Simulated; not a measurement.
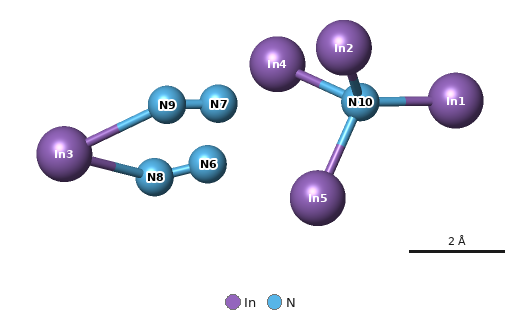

The input geometry (ball-and-stick view, seen at a tilt; atoms are numbered from 1 in the order of the input). Sticks mark near contacts. Bond lengths as drawn: In–N 2.21 to 2.53 Å and N–N 1.15 Å.

In5N5 (charge +1): geometry relaxation (part 1 of 2)

System: In5N5, charge +1, multiplicity 2.
Method: UKS PBE0-D4/def2-SVP.

The geometry: GFN2-xTB start. Figures and captions count atoms from 1; the log counts them from 0 in places.

## Output
```
Functional definition: PBE0
  name "PBE0"
  cite "Adamo & Barone, J. Chem. Phys. 110, 6158 (1999) doi:10.1063/1.478522"
  cite "Perdew, Burke & Ernzerhof, Phys. Rev. Lett. 77, 3865 (1996) doi:10.1103/PhysRevLett.77.3865"
  parent pbe
  parameter a = 0.25
  parameter kappa = 0.804
  parameter beta = 0.06672455060314922
  exchange = (1 - a)*pbe_x(kappa = kappa, mu = beta*pi^2/3) + a*exact_x
  correlation = pbe_c(beta = beta)
these checks for a lower state are left out or cut short: stability, starts, cluster_reference, orbital_swaps, neighbouring_geometries, increment
2647 factors; integrals over basis functions are off by at most 1.7e-4 eV
mean field evaluation 1: about -33262.6215 eV, gradient 8.4e1 eV
mean field evaluation 2: about -32935.2988 eV, gradient 2.0e2 eV
mean field evaluation 4: about -33289.7767 eV, gradient 5.0e1 eV
mean field evaluation 8: about -33301.9829 eV, gradient 1.1e0 eV
mean field evaluation 16: about -33302.1140 eV, gradient 6.9e-3 eV
mean field evaluation 32: about -33302.1140 eV, gradient 8.6e-6 eV
mean field -33302.11395534 eV, -1223.8301148753 hartree, gradient 8.6e-6 eV, S^2 0.753319; 0 other end points of the search recorded, 0 dependent functions left out
the calculation of the forces begins
reference -33302.11399731 eV, -1223.8301164174 hartree; 70, 69 occupied and 130, 131 virtual orbitals, 2647 factors
relax step   1: F+E_penalty+E_count = -33302.77346936 eV  Δ(F+E_penalty+E_count) = +0.000e0 eV  max|allowed force component| = 2.282e0 eV/Å  Δτ_max = 0.0000 Å  (27 SCF iters, accepted)
these checks for a lower state are left out or cut short: stability, starts, cluster_reference, orbital_swaps, neighbouring_geometries, increment
2647 factors; integrals over basis functions are off by at most 1.8e-4 eV
mean field -33302.41144481 eV, -1223.8410474114 hartree, gradient 2.0e-6 eV, S^2 0.752890; 0 other end points of the search recorded, 0 dependent functions left out
[... from here on the field's lines of each further geometry are left out, up to the last ...]
relax step   2: F+E_penalty+E_count = -33303.07419616 eV  Δ(F+E_penalty+E_count) = -3.007e-1 eV  max|allowed force component| = 6.217e-1 eV/Å  Δτ_max = 0.1950 Å  (35 SCF iters, accepted)
relax step   3: F+E_penalty+E_count = -33303.09899815 eV  Δ(F+E_penalty+E_count) = -2.480e-2 eV  max|allowed force component| = 5.430e-1 eV/Å  Δτ_max = 0.1950 Å  (35 SCF iters, accepted)
relax step   4: F+E_penalty+E_count = -33303.12427426 eV  Δ(F+E_penalty+E_count) = -2.528e-2 eV  max|allowed force component| = 3.855e-1 eV/Å  Δτ_max = 0.1709 Å  (36 SCF iters, accepted)
relax step   5: F+E_penalty+E_count = -33303.12615905 eV  Δ(F+E_penalty+E_count) = -1.885e-3 eV  max|allowed force component| = 5.159e-1 eV/Å  Δτ_max = 0.1999 Å  (35 SCF iters, accepted)
relax step   6: F+E_penalty+E_count = -33303.13635467 eV  Δ(F+E_penalty+E_count) = -1.020e-2 eV  max|allowed force component| = 2.092e-1 eV/Å  Δτ_max = 0.1553 Å  (37 SCF iters, accepted)
relax step   7: F+E_penalty+E_count = -33303.13730772 eV  Δ(F+E_penalty+E_count) = -9.531e-4 eV  max|allowed force component| = 2.644e-1 eV/Å  Δτ_max = 0.1257 Å  (35 SCF iters, accepted)
relax step   8: F+E_penalty+E_count = -33303.14767244 eV  Δ(F+E_penalty+E_count) = -1.036e-2 eV  max|allowed force component| = 1.644e-1 eV/Å  Δτ_max = 0.0674 Å  (36 SCF iters, accepted)
relax step   9: F+E_penalty+E_count = -33303.15349920 eV  Δ(F+E_penalty+E_count) = -5.827e-3 eV  max|allowed force component| = 2.049e-1 eV/Å  Δτ_max = 0.1050 Å  (36 SCF iters, accepted)
relax step  10: F+E_penalty+E_count = -33303.15462523 eV  Δ(F+E_penalty+E_count) = -1.126e-3 eV  max|allowed force component| = 2.756e-1 eV/Å  Δτ_max = 0.0917 Å  (34 SCF iters, accepted)
relax step  11: F+E_penalty+E_count = -33303.15750173 eV  Δ(F+E_penalty+E_count) = -2.876e-3 eV  max|allowed force component| = 8.214e-2 eV/Å  Δτ_max = 0.0539 Å  (35 SCF iters, accepted)
relax step  12: F+E_penalty+E_count = -33303.15864198 eV  Δ(F+E_penalty+E_count) = -1.140e-3 eV  max|allowed force component| = 2.264e-1 eV/Å  Δτ_max = 0.0445 Å  (33 SCF iters, accepted)
relax step  13: F+E_penalty+E_count = -33303.16049160 eV  Δ(F+E_penalty+E_count) = -1.850e-3 eV  max|allowed force component| = 7.334e-2 eV/Å  Δτ_max = 0.0444 Å  (36 SCF iters, accepted)
relax step  14: F+E_penalty+E_count = -33303.16202978 eV  Δ(F+E_penalty+E_count) = -1.538e-3 eV  max|allowed force component| = 7.765e-2 eV/Å  Δτ_max = 0.0593 Å  (34 SCF iters, accepted)
relax step  15: F+E_penalty+E_count = -33303.16598230 eV  Δ(F+E_penalty+E_count) = -3.953e-3 eV  max|allowed force component| = 1.701e-1 eV/Å  Δτ_max = 0.1478 Å  (34 SCF iters, accepted)
relax step  16: F+E_penalty+E_count = -33303.16789657 eV  Δ(F+E_penalty+E_count) = -1.914e-3 eV  max|allowed force component| = 1.758e-1 eV/Å  Δτ_max = 0.0856 Å  (35 SCF iters, accepted)
relax step  17: F+E_penalty+E_count = -33303.16911933 eV  Δ(F+E_penalty+E_count) = -1.223e-3 eV  max|allowed force component| = 1.443e-1 eV/Å  Δτ_max = 0.0433 Å  (35 SCF iters, accepted)
relax step  18: F+E_penalty+E_count = -33303.16739943 eV  Δ(F+E_penalty+E_count) = +1.720e-3 eV  max|allowed force component| = 3.820e-1 eV/Å  Δτ_max = 0.1027 Å  (34 SCF iters, rejected (line search))
relax step  19: F+E_penalty+E_count = -33303.17087275 eV  Δ(F+E_penalty+E_count) = -1.753e-3 eV  max|allowed force component| = 5.468e-2 eV/Å  Δτ_max = 0.0496 Å  (35 SCF iters, accepted)
relax step  20: F+E_penalty+E_count = -33303.17104999 eV  Δ(F+E_penalty+E_count) = -1.772e-4 eV  max|allowed force component| = 7.221e-2 eV/Å  Δτ_max = 0.0745 Å  (35 SCF iters, accepted)
relax step  21: F+E_penalty+E_count = -33303.17183759 eV  Δ(F+E_penalty+E_count) = -7.876e-4 eV  max|allowed force component| = 7.036e-2 eV/Å  Δτ_max = 0.0208 Å  (37 SCF iters, accepted)
relax step  22: F+E_penalty+E_count = -33303.17182104 eV  Δ(F+E_penalty+E_count) = +1.655e-5 eV  max|allowed force component| = 7.277e-2 eV/Å  Δτ_max = 0.0156 Å  (30 SCF iters, rejected (line search))
the calculation of the forces begins
reference -33302.48019339 eV, -1223.8435738752 hartree; 70, 69 occupied and 130, 131 virtual orbitals, 2647 factors
relax step  23: F+E_penalty+E_count = -33303.17203358 eV  Δ(F+E_penalty+E_count) = -1.960e-4 eV  max|allowed force component| = 3.525e-2 eV/Å  Δτ_max = 0.0076 Å  (26 SCF iters, accepted)
these checks for a lower state are left out or cut short: stability, starts, cluster_reference, orbital_swaps, neighbouring_geometries, increment
2647 factors; integrals over basis functions are off by at most 2.0e-4 eV
mean field -33302.48115864 eV, -1223.8436093476 hartree, gradient 5.5e-6 eV, S^2 0.753528; 0 other end points of the search recorded, 0 dependent functions left out
the calculation of the forces begins
reference -33302.48120341 eV, -1223.8436109927 hartree; 70, 69 occupied and 130, 131 virtual orbitals, 2647 factors
relax step  24: F+E_penalty+E_count = -33303.17232423 eV  Δ(F+E_penalty+E_count) = -2.906e-4 eV  max|allowed force component| = 2.356e-2 eV/Å  Δτ_max = 0.0359 Å  (32 SCF iters, accepted)
```

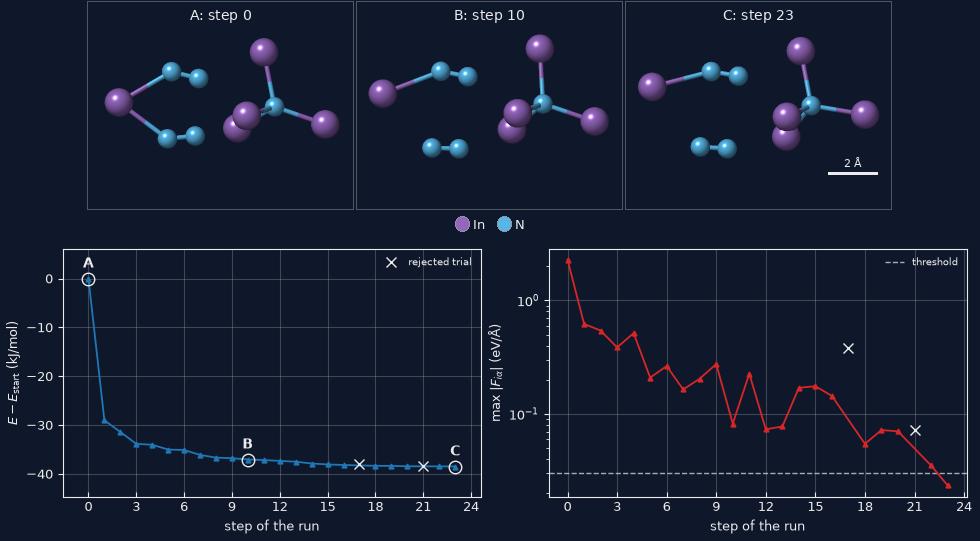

Frames of the relaxation (ball-and-stick view, seen on its broad side) above the curves, on which the letters mark them (the first geometry is step 0 here and step 1 in the log).

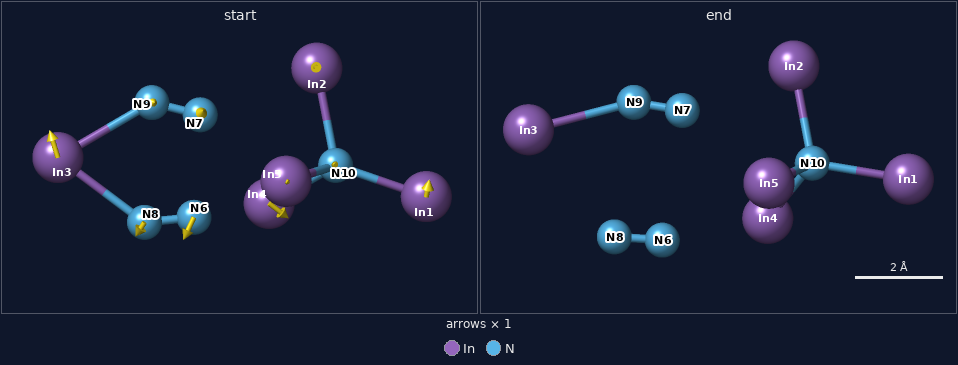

Before (left) and after (right) the relaxation, at one scale (ball-and-stick view, seen on its broad side). The yellow arrows give the displacements, at true length. The largest move after the best rigid fit is that of In3, 0.67 Å. By element the largest moves are In 0.67 Å, N 0.58 Å. Among the contacts that change: In3–N8 2.488 → 3.160 Å, In5–N10 2.293 → 2.346 Å, N6–N8 1.151 → 1.106 Å, In1–N10 2.210 → 2.244 Å. Among the angles that change: In3–N9–N7 135.4° → 153.2°, In4–N10–In5 98.6° → 107.8°, In2–N10–In4 99.9° → 109.0°. After 23 geometry steps the energy has fallen by 38.5 kJ/mol. Largest force component: 2.3 eV/Å at the start, 0.024 eV/Å at the end. The line search rejected the trial steps at points 17, 21 (counted from 0) and went back. (Atoms are counted from 1 in the order of the input.)

```
Total energy: -33303.17236899 eV, -1223.8690108594 hartree
Atom 0 at    -3.640143     2.041775    -1.452063 Å, force     0.008957    -0.001905     0.002216 eV/Å
Atom 1 at    -0.790210     2.705696     0.889257 Å, force    -0.010637     0.003613    -0.003708 eV/Å
Atom 2 at     3.868901    -1.659738     1.381408 Å, force     0.003603     0.000526    -0.002643 eV/Å
Atom 3 at    -2.352878    -0.671036     0.793853 Å, force    -0.005989     0.005679    -0.004111 eV/Å
Atom 4 at    -0.278931     0.474448    -2.066185 Å, force    -0.004570     0.003571    -0.000763 eV/Å
Atom 5 at     0.346739    -2.124561    -0.439993 Å, force     0.002700    -0.006672     0.000784 eV/Å
Atom 6 at     1.294944     0.609654     0.415361 Å, force     0.023560    -0.019842     0.010759 eV/Å
Atom 7 at     1.232473    -2.656973    -0.046393 Å, force    -0.007325     0.007346    -0.001208 eV/Å
Atom 8 at     2.166925     0.146174     0.975802 Å, force    -0.017093     0.014963    -0.008293 eV/Å
Atom 9 at    -1.847821     1.134580    -0.451046 Å, force     0.006793    -0.007278     0.006967 eV/Å
Dipole moment:     0.715282    -0.401082     0.264004 e Å
Checks for a lower state left out: stability, starts, cluster_reference, orbital_swaps, neighbouring_geometries, increment
```

## Trajectory as extended XYZ (Å, eV, eV/Å), 24 frames, from step=1 to step=24
```
10
Properties=species:S:1:pos:R:3:forces:R:3 step=1 energy=-33302.77347
In   -3.8400    1.6410   -1.4246    0.1179  -0.0120   0.0449
In   -0.7058    2.7271    0.5957   -0.2624   0.2198  -0.0440
In    3.4172   -2.0893    1.1508    0.5355  -0.3082   0.1972
In   -1.7602   -0.6019    0.9042   -0.4291   0.1502   0.0192
In   -0.2050    0.4551   -2.0122   -0.2922   0.2262  -0.2598
N     0.3936   -1.5532   -0.3523    1.7234  -1.9955   0.2522
N     1.1458    0.4508    0.6899    2.2823  -0.3630   1.2002
N     1.2782   -2.2496   -0.1107   -2.0798   1.1982  -0.7251
N     2.1384    0.0881    1.1390   -2.1542   1.1866  -0.8656
N    -1.8622    1.1318   -0.5798    0.5587  -0.3022   0.1808
10
Properties=species:S:1:pos:R:3:forces:R:3 step=2 energy=-33303.07420
In   -3.7232    1.6173   -1.3827   -0.2964   0.0730  -0.1389
In   -0.8285    2.8787    0.5955    0.0264   0.0414   0.0274
In    3.5117   -2.1543    1.1780    0.0848  -0.0448   0.0235
In   -1.9191   -0.6250    0.9436    0.0580  -0.0066  -0.0281
In   -0.2681    0.4883   -2.1613    0.0111  -0.0332   0.0564
N     0.3626   -1.6770   -0.4089    0.5887  -0.6217   0.1080
N     1.1938    0.5362    0.7597    0.5783  -0.0863   0.2697
N     1.2406   -2.3492   -0.1658   -0.5550   0.4114  -0.1589
N     2.1827    0.1913    1.1792   -0.5135   0.1674  -0.2101
N    -1.7525    1.0938   -0.5373    0.0177   0.0995   0.0510
10
Properties=species:S:1:pos:R:3:forces:R:3 step=3 energy=-33303.09900
In   -3.8836    1.7151   -1.4346   -0.0636   0.0353  -0.0315
In   -0.9601    2.9854    0.5694   -0.0327  -0.0631  -0.0464
In    3.6577   -2.2488    1.2222    0.0058  -0.0026  -0.0021
In   -1.9942   -0.5603    0.8781   -0.0140  -0.0974   0.1800
In   -0.3821    0.5270   -2.1496    0.1780   0.0050  -0.1312
N     0.4506   -1.8287   -0.4134    0.4570  -0.3256   0.1018
N     1.3529    0.5416    0.7948    0.3902  -0.2401   0.2150
N     1.3528   -2.4496   -0.1434   -0.5018   0.3242  -0.1340
N     2.2964    0.1233    1.2465   -0.5430   0.2827  -0.2776
N    -1.8905    1.1950   -0.5699    0.1241   0.0817   0.1261
10
Properties=species:S:1:pos:R:3:forces:R:3 step=4 energy=-33303.12427
In   -3.8357    1.6845   -1.4589    0.0930  -0.0157   0.0421
In   -0.9615    3.0138    0.5689   -0.0262  -0.0203  -0.0181
In    3.7044   -2.3015    1.1492   -0.0540   0.0649  -0.0050
In   -1.9626   -0.5333    0.9571    0.0293  -0.0136   0.0103
In   -0.2876    0.5518   -2.1169    0.0291  -0.0017  -0.0034
N     0.4689   -1.8591   -0.4168   -0.3855   0.0538  -0.1380
N     1.1830    0.5265    0.7839    0.0108  -0.0441  -0.0373
N     1.3570   -2.4714   -0.1138    0.2710  -0.1082   0.0771
N     2.1721    0.1888    1.1858    0.1079   0.0416   0.0947
N    -1.8379    1.2000   -0.5385   -0.0753   0.0433  -0.0225
10
Properties=species:S:1:pos:R:3:forces:R:3 step=5 energy=-33303.12616
In   -3.8007    1.6668   -1.4277   -0.0234   0.0071  -0.0158
In   -0.9309    2.9794    0.5870   -0.0017   0.0232  -0.0044
In    3.5861   -2.1447    1.1865    0.0899  -0.0577   0.0310
In   -1.9120   -0.5676    0.9548   -0.0317  -0.0081   0.0572
In   -0.2681    0.5305   -2.1201    0.0427   0.0147  -0.0152
N     0.3563   -1.9360   -0.4788    0.5159  -0.1843   0.1410
N     1.2690    0.5672    0.7584   -0.0730   0.0460   0.0125
N     1.2978   -2.4723   -0.1758   -0.4342   0.1827  -0.1253
N     2.2121    0.2033    1.2487   -0.0996  -0.0483  -0.1144
N    -1.8097    1.1734   -0.5329    0.0151   0.0247   0.0335
10
Properties=species:S:1:pos:R:3:forces:R:3 step=6 energy=-33303.13636
In   -3.7727    1.6757   -1.4603    0.0112  -0.0027  -0.0089
In   -0.9445    2.9842    0.6194   -0.0368  -0.0454   0.0125
In    3.5867   -2.1693    1.2653    0.0199   0.0165   0.0061
In   -1.9976   -0.5841    0.9793   -0.0147   0.0463   0.0163
In   -0.2136    0.5084   -2.0129   -0.0507   0.0907  -0.0536
N     0.3950   -1.9141   -0.5230    0.1898  -0.1308   0.1041
N     1.2980    0.6152    0.6136    0.1756  -0.0985   0.1162
N     1.3004   -2.4851   -0.1880   -0.1735   0.0924  -0.0416
N     2.1913    0.2033    1.1614   -0.2092   0.0501  -0.1506
N    -1.8430    1.1658   -0.4549    0.0883  -0.0185  -0.0005
10
Properties=species:S:1:pos:R:3:forces:R:3 step=7 energy=-33303.13731
In   -3.7349    1.6884   -1.4774    0.0764  -0.0186  -0.0025
In   -0.9607    2.9948    0.6643    0.0085  -0.0820  -0.0385
In    3.6472   -2.0611    1.2445    0.0082   0.0190   0.0027
In   -1.9929   -0.5748    0.9830    0.0244   0.1013  -0.0707
In   -0.1714    0.5390   -1.9748   -0.0342   0.0666  -0.0799
N     0.3624   -1.9578   -0.4931    0.0184  -0.0574   0.0320
N     1.2155    0.5403    0.6067   -0.2044   0.1509  -0.0913
N     1.2625   -2.5374   -0.1741    0.0051   0.0047   0.0071
N     2.1644    0.1874    1.0971    0.2644  -0.1783   0.1369
N    -1.7921    1.1811   -0.4762   -0.1668  -0.0062   0.1042
10
Properties=species:S:1:pos:R:3:forces:R:3 step=8 energy=-33303.14767
In   -3.7672    1.6976   -1.4763   -0.0147   0.0046  -0.0166
In   -0.9680    2.9904    0.6490    0.0107   0.0161   0.0262
In    3.6519   -2.0993    1.2524    0.0111   0.0268   0.0063
In   -2.0008   -0.5597    0.9724    0.0090   0.0133  -0.0064
In   -0.2177    0.5630   -2.0176    0.0628  -0.0121  -0.1082
N     0.3936   -1.9585   -0.4847    0.1395  -0.1269   0.0627
N     1.2549    0.5552    0.6260   -0.0009  -0.0119   0.0053
N     1.2943   -2.5372   -0.1594   -0.1644   0.1102  -0.0541
N     2.1851    0.1593    1.1229    0.0062  -0.0167   0.0039
N    -1.8260    1.1891   -0.4846   -0.0593  -0.0034   0.0810
```

Timing: the PBE0-D4/def2-SVP relaxation behind this (10 atoms in its input) took 6.3 min on 4 threads of Intel Xeon Platinum 8259CL. Command: `dft run in.yaml --threads 4 --pin off --events-out ev --progress --plain --max-ram 6963MiB`. The host was shared, and the program was a development build.
